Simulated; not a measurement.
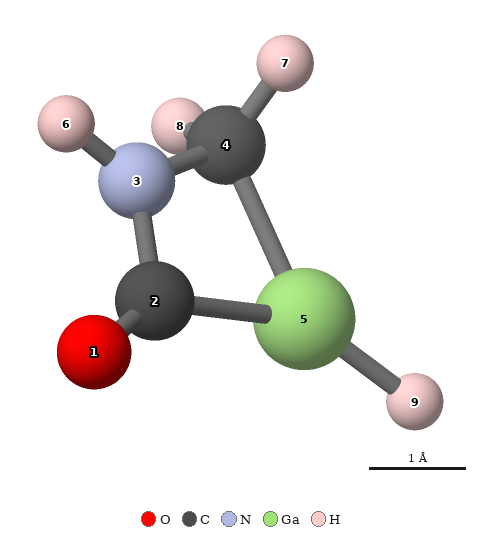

The input geometry (ball-and-stick view, seen at a tilt; atoms are numbered from 1 in the order of the input). Sticks mark near contacts.

C2H4GaNO: molecular dynamics (part 1 of 2)

System: C2H4GaNO.
Method: RKS PBE-d3bjatm/def2-SVP.

The geometry comes from this level: PBE0-D4/def2-TZVP. Figures and captions count atoms from 1; the log counts them from 0 in places.

### Input
```yaml
crystal:
  periodic: [false, false, false]
  atoms:
    - {symbol: O, position_ang: [-2.151992, -1.120270, -0.729166]}
    - {symbol: C, position_ang: [-1.189968, -0.559282, -0.278775]}
    - {symbol: N, position_ang: [0.047069, -0.432224, -0.862014]}
    - {symbol: C, position_ang: [1.016131, 0.307477, -0.067352]}
    - {symbol: Ga, position_ang: [-0.444337, 0.510070, 1.311267]}
    - {symbol: H, position_ang: [0.239808, -0.831665, -1.772813]}
    - {symbol: H, position_ang: [1.361543, 1.222565, -0.555202]}
    - {symbol: H, position_ang: [1.882951, -0.293203, 0.219860]}
    - {symbol: H, position_ang: [-0.672705, 1.150234, 2.717096]}
basis:
  gaussian: {orbitals: def2-SVP}
hamiltonian: {xc: {name: PBE}, dispersion: d3bjatm}
md: {timestep: 0.5 fs, n_steps: 50, ensemble: nvt_nose_hoover, temperature: 1500, initial_velocities: maxwell_boltzmann, seed: 674}
```

Run as:
```bash
dft run in.yaml --threads 4 --pin off --events-out ev --progress --plain --max-ram 10444MiB
```

### Log
```
Functional definition: PBE
  name "PBE"
  cite "Perdew, Burke & Ernzerhof, Phys. Rev. Lett. 77, 3865 (1996) doi:10.1103/PhysRevLett.77.3865"
  parent pbe
  parameter kappa = 0.804
  parameter beta = 0.06672455060314922
  exchange = pbe_x(kappa = kappa, mu = beta*pi^2/3)
  correlation = pbe_c(beta = beta)
1218 factors; their error is unknown
mean field evaluation 1: about -58016.0295 eV, gradient 7.4e1 eV
mean field evaluation 2: about -57898.1409 eV, gradient 2.0e2 eV
mean field evaluation 4: about -58026.5525 eV, gradient 2.5e1 eV
mean field evaluation 8: about -58027.8939 eV, gradient 5.4e-1 eV
mean field evaluation 16: about -58027.8345 eV, gradient 2.9e-3 eV
mean field -58027.83452568 eV, -2132.4835861399 hartree, gradient 2.1e-5 eV, S^2 0.000000; 0 other end points of the search recorded, 0 dependent functions left out
the calculation of the forces begins
reference -58027.83456224 eV, -2132.4835874833 hartree; 31, 31 occupied and 77, 77 virtual orbitals, 1218 factors
md step     0: t =     0.00 fs  T =  1500.0 K  F+E_penalty+E_count = -58028.01341962 eV  E_kin = 1.357230 eV  conserved = -58026.65618963 eV  (31 SCF iters)
these checks for a lower state are left out or cut short: starts, cluster_reference, orbital_swaps, neighbouring_geometries, increment
1218 factors; their error is unknown
mean field -58027.80905774 eV, -2132.4826502103 hartree, gradient 2.3e-5 eV, S^2 0.000000; 0 other end points of the search recorded, 0 dependent functions left out
the calculation of the forces begins
reference -58027.80909420 eV, -2132.4826515503 hartree; 31, 31 occupied and 77, 77 virtual orbitals, 1218 factors
md step     1: t =     0.50 fs  T =  1472.4 K  F+E_penalty+E_count = -58027.98816967 eV  E_kin = 1.332237 eV  conserved = -58026.65593281 eV  (31 SCF iters, 3 dispersion substeps)
[... from here on the SCF iterations and repeated set-up lines of each step are left out, up to the last step ...]
md step     2: t =     1.00 fs  T =  1404.4 K  F+E_penalty+E_count = -58027.92586256 eV  E_kin = 1.270720 eV  conserved = -58026.65514454 eV  (31 SCF iters, 3 dispersion substeps)
md step     3: t =     1.50 fs  T =  1308.8 K  F+E_penalty+E_count = -58027.83836449 eV  E_kin = 1.184194 eV  conserved = -58026.65417809 eV  (33 SCF iters, 3 dispersion substeps)
md step     4: t =     2.00 fs  T =  1201.6 K  F+E_penalty+E_count = -58027.74056098 eV  E_kin = 1.087212 eV  conserved = -58026.65336804 eV  (34 SCF iters, 3 dispersion substeps)
md step     5: t =     2.50 fs  T =  1096.8 K  F+E_penalty+E_count = -58027.64526376 eV  E_kin = 0.992429 eV  conserved = -58026.65287549 eV  (33 SCF iters, 3 dispersion substeps)
md step     6: t =     3.00 fs  T =  1003.5 K  F+E_penalty+E_count = -58027.56057338 eV  E_kin = 0.907969 eV  conserved = -58026.65267825 eV  (33 SCF iters, 3 dispersion substeps)
md step     7: t =     3.50 fs  T =   925.5 K  F+E_penalty+E_count = -58027.48996182 eV  E_kin = 0.837405 eV  conserved = -58026.65267417 eV  (34 SCF iters, 3 dispersion substeps)
md step     8: t =     4.00 fs  T =   863.2 K  F+E_penalty+E_count = -58027.43366419 eV  E_kin = 0.781050 eV  conserved = -58026.65278781 eV  (34 SCF iters, 3 dispersion substeps)
md step     9: t =     4.50 fs  T =   814.7 K  F+E_penalty+E_count = -58027.38986301 eV  E_kin = 0.737112 eV  conserved = -58026.65299352 eV  (34 SCF iters, 3 dispersion substeps)
md step    10: t =     5.00 fs  T =   776.2 K  F+E_penalty+E_count = -58027.35527046 eV  E_kin = 0.702331 eV  conserved = -58026.65326382 eV  (34 SCF iters, 3 dispersion substeps)
md step    11: t =     5.50 fs  T =   743.5 K  F+E_penalty+E_count = -58027.32578034 eV  E_kin = 0.672694 eV  conserved = -58026.65350577 eV  (34 SCF iters, 3 dispersion substeps)
md step    12: t =     6.00 fs  T =   712.9 K  F+E_penalty+E_count = -58027.29804149 eV  E_kin = 0.645017 eV  conserved = -58026.65355150 eV  (34 SCF iters, 3 dispersion substeps)
md step    13: t =     6.50 fs  T =   684.5 K  F+E_penalty+E_count = -58027.27197116 eV  E_kin = 0.619363 eV  conserved = -58026.65325459 eV  (34 SCF iters, 3 dispersion substeps)
md step    14: t =     7.00 fs  T =   664.0 K  F+E_penalty+E_count = -58027.25270247 eV  E_kin = 0.600812 eV  conserved = -58026.65266953 eV  (34 SCF iters, 3 dispersion substeps)
md step    15: t =     7.50 fs  T =   661.1 K  F+E_penalty+E_count = -58027.24942111 eV  E_kin = 0.598201 eV  conserved = -58026.65214617 eV  (34 SCF iters, 3 dispersion substeps)
md step    16: t =     8.00 fs  T =   684.1 K  F+E_penalty+E_count = -58027.26998395 eV  E_kin = 0.618943 eV  conserved = -58026.65213272 eV  (34 SCF iters, 3 dispersion substeps)
md step    17: t =     8.50 fs  T =   732.6 K  F+E_penalty+E_count = -58027.31436659 eV  E_kin = 0.662872 eV  conserved = -58026.65277825 eV  (34 SCF iters, 3 dispersion substeps)
md step    18: t =     9.00 fs  T =   796.1 K  F+E_penalty+E_count = -58027.37255136 eV  E_kin = 0.720283 eV  conserved = -58026.65377776 eV  (32 SCF iters, 3 dispersion substeps)
md step    19: t =     9.50 fs  T =   857.8 K  F+E_penalty+E_count = -58027.42899109 eV  E_kin = 0.776114 eV  conserved = -58026.65464781 eV  (33 SCF iters, 3 dispersion substeps)
md step    20: t =    10.00 fs  T =   902.7 K  F+E_penalty+E_count = -58027.46980368 eV  E_kin = 0.816784 eV  conserved = -58026.65508561 eV  (33 SCF iters, 3 dispersion substeps)
md step    21: t =    10.50 fs  T =   922.8 K  F+E_penalty+E_count = -58027.48759226 eV  E_kin = 0.834934 eV  conserved = -58026.65504657 eV  (32 SCF iters, 3 dispersion substeps)
md step    22: t =    11.00 fs  T =   917.9 K  F+E_penalty+E_count = -58027.48242552 eV  E_kin = 0.830526 eV  conserved = -58026.65462988 eV  (32 SCF iters, 3 dispersion substeps)
md step    23: t =    11.50 fs  T =   894.7 K  F+E_penalty+E_count = -58027.46043160 eV  E_kin = 0.809534 eV  conserved = -58026.65398086 eV  (33 SCF iters, 3 dispersion substeps)
md step    24: t =    12.00 fs  T =   863.8 K  F+E_penalty+E_count = -58027.43144273 eV  E_kin = 0.781600 eV  conserved = -58026.65328472 eV  (34 SCF iters, 3 dispersion substeps)
md step    25: t =    12.50 fs  T =   836.7 K  F+E_penalty+E_count = -58027.40598896 eV  E_kin = 0.757028 eV  conserved = -58026.65276525 eV  (33 SCF iters, 3 dispersion substeps)
md step    26: t =    13.00 fs  T =   821.6 K  F+E_penalty+E_count = -58027.39181582 eV  E_kin = 0.743374 eV  conserved = -58026.65261754 eV  (32 SCF iters, 3 dispersion substeps)
md step    27: t =    13.50 fs  T =   820.7 K  F+E_penalty+E_count = -58027.39096067 eV  E_kin = 0.742617 eV  conserved = -58026.65290339 eV  (33 SCF iters, 3 dispersion substeps)
md step    28: t =    14.00 fs  T =   829.2 K  F+E_penalty+E_count = -58027.39885378 eV  E_kin = 0.750304 eV  conserved = -58026.65351292 eV  (33 SCF iters, 3 dispersion substeps)
md step    29: t =    14.50 fs  T =   836.8 K  F+E_penalty+E_count = -58027.40599322 eV  E_kin = 0.757156 eV  conserved = -58026.65422515 eV  (32 SCF iters, 3 dispersion substeps)
md step    30: t =    15.00 fs  T =   831.6 K  F+E_penalty+E_count = -58027.40137598 eV  E_kin = 0.752414 eV  conserved = -58026.65479208 eV  (32 SCF iters, 3 dispersion substeps)
md step    31: t =    15.50 fs  T =   804.3 K  F+E_penalty+E_count = -58027.37644388 eV  E_kin = 0.727741 eV  conserved = -58026.65498286 eV  (32 SCF iters, 3 dispersion substeps)
md step    32: t =    16.00 fs  T =   752.4 K  F+E_penalty+E_count = -58027.32871232 eV  E_kin = 0.680800 eV  conserved = -58026.65463742 eV  (32 SCF iters, 3 dispersion substeps)
md step    33: t =    16.50 fs  T =   682.4 K  F+E_penalty+E_count = -58027.26411747 eV  E_kin = 0.617485 eV  conserved = -58026.65378427 eV  (32 SCF iters, 3 dispersion substeps)
md step    34: t =    17.00 fs  T =   609.0 K  F+E_penalty+E_count = -58027.19622975 eV  E_kin = 0.551010 eV  conserved = -58026.65277181 eV  (31 SCF iters, 3 dispersion substeps)
md step    35: t =    17.50 fs  T =   548.7 K  F+E_penalty+E_count = -58027.14072344 eV  E_kin = 0.496491 eV  conserved = -58026.65215892 eV  (31 SCF iters, 3 dispersion substeps)
md step    36: t =    18.00 fs  T =   511.8 K  F+E_penalty+E_count = -58027.10705988 eV  E_kin = 0.463056 eV  conserved = -58026.65228891 eV  (32 SCF iters, 3 dispersion substeps)
md step    37: t =    18.50 fs  T =   496.4 K  F+E_penalty+E_count = -58027.09349779 eV  E_kin = 0.449173 eV  conserved = -58026.65296686 eV  (32 SCF iters, 3 dispersion substeps)
md step    38: t =    19.00 fs  T =   492.0 K  F+E_penalty+E_count = -58027.08986739 eV  E_kin = 0.445213 eV  conserved = -58026.65366070 eV  (31 SCF iters, 3 dispersion substeps)
md step    39: t =    19.50 fs  T =   487.1 K  F+E_penalty+E_count = -58027.08534063 eV  E_kin = 0.440750 eV  conserved = -58026.65397316 eV  (31 SCF iters, 3 dispersion substeps)
md step    40: t =    20.00 fs  T =   475.7 K  F+E_penalty+E_count = -58027.07452528 eV  E_kin = 0.430431 eV  conserved = -58026.65386203 eV  (32 SCF iters, 3 dispersion substeps)
md step    41: t =    20.50 fs  T =   458.8 K  F+E_penalty+E_count = -58027.05846547 eV  E_kin = 0.415100 eV  conserved = -58026.65352212 eV  (31 SCF iters, 3 dispersion substeps)
md step    42: t =    21.00 fs  T =   441.4 K  F+E_penalty+E_count = -58027.04200513 eV  E_kin = 0.399384 eV  conserved = -58026.65316660 eV  (32 SCF iters, 3 dispersion substeps)
md step    43: t =    21.50 fs  T =   429.5 K  F+E_penalty+E_count = -58027.03061151 eV  E_kin = 0.388642 eV  conserved = -58026.65290559 eV  (31 SCF iters, 3 dispersion substeps)
md step    44: t =    22.00 fs  T =   427.9 K  F+E_penalty+E_count = -58027.02857240 eV  E_kin = 0.387167 eV  conserved = -58026.65274056 eV  (31 SCF iters, 3 dispersion substeps)
md step    45: t =    22.50 fs  T =   439.7 K  F+E_penalty+E_count = -58027.03874836 eV  E_kin = 0.397865 eV  conserved = -58026.65263715 eV  (32 SCF iters, 3 dispersion substeps)
md step    46: t =    23.00 fs  T =   466.9 K  F+E_penalty+E_count = -58027.06285861 eV  E_kin = 0.422446 eV  conserved = -58026.65261824 eV  (32 SCF iters, 3 dispersion substeps)
md step    47: t =    23.50 fs  T =   509.4 K  F+E_penalty+E_count = -58027.10101164 eV  E_kin = 0.460925 eV  conserved = -58026.65279439 eV  (33 SCF iters, 3 dispersion substeps)
md step    48: t =    24.00 fs  T =   563.7 K  F+E_penalty+E_count = -58027.15009285 eV  E_kin = 0.510087 eV  conserved = -58026.65328203 eV  (32 SCF iters, 3 dispersion substeps)
md step    49: t =    24.50 fs  T =   621.2 K  F+E_penalty+E_count = -58027.20221294 eV  E_kin = 0.562075 eV  conserved = -58026.65406038 eV  (32 SCF iters, 3 dispersion substeps)
these checks for a lower state are left out or cut short: starts, cluster_reference, orbital_swaps, neighbouring_geometries, increment
1218 factors; their error is unknown
mean field -58027.06960878 eV, -2132.4554759621 hartree, gradient 1.8e-5 eV, S^2 0.000000; 0 other end points of the search recorded, 0 dependent functions left out
the calculation of the forces begins
reference -58027.06964682 eV, -2132.4554773603 hartree; 31, 31 occupied and 77, 77 virtual orbitals, 1218 factors
1218 factors; their error is unknown
mean field evaluation 416: about -58027.1327 eV, gradient 2.6e-1 eV
mean field -58027.06960878 eV, -2132.4554759621 hartree, gradient 2.7e-5 eV, S^2 0.000000; 1 other end points of the search recorded, 0 dependent functions left out
the calculation of the forces begins
reference -58027.06964682 eV, -2132.4554773603 hartree; 31, 31 occupied and 77, 77 virtual orbitals, 1218 factors
md step    50: t =    25.00 fs  T =   668.7 K  F+E_penalty+E_count = -58027.24527190 eV  E_kin = 0.605025 eV  conserved = -58026.65488921 eV  (33 SCF iters, 3 dispersion substeps)
```

The run behind this (9 atoms in its input) took 44 s on 4 threads of Arm Neoverse V2. The host was shared, and the program was a development build.
